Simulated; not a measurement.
# How much light does one layer of MgCl₂ absorb?

A sheet of MgCl₂, a = 3.676 Å in the plane. Its cell was built from a single layer of CdCl₂, with all Cd replaced by Mg. The run used PBE, from independent transitions between the bands, on a mesh of 18 × 18 × 1 k-points, with Gaussian lines of 0.25 eV full width. The curve is for a free sheet in a vacuum, with light falling on it at a right angle.

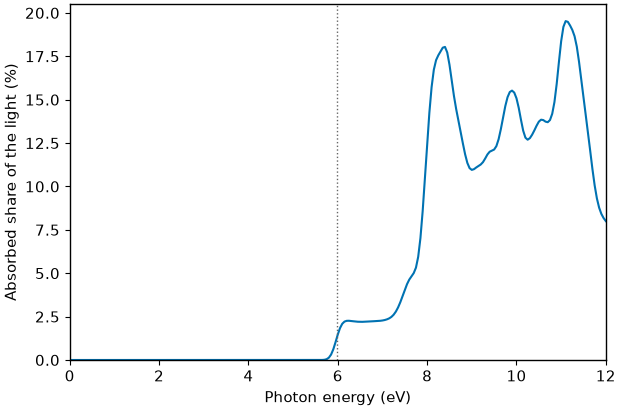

The dotted line marks the smallest vertical gap on the mesh, 5.97 eV. In the range drawn absorption is strongest at 11.1 eV, where the sheet takes up 19.5 % of the light. The first maximum lies at 8.4 eV with 18.1 %.

The attraction between electron and hole, which binds excitons especially strongly in sheets, is left out. Local fields are left out too. PBE as a rule gives too small a gap, which the missing attraction, strong in sheets, offsets in part. Whether the sheet is stable in this form isn't tested.

Unless a measurement is named, the values are calculated.

Measured cost: 34 s on 4 threads of AMD EPYC 9R14 (Zen 4), shared host (SCF and optical response, PBE, MgCl2, 3 atoms, k-mesh 7×7×1, cutoff 420 eV, dense mesh 18×18×1).
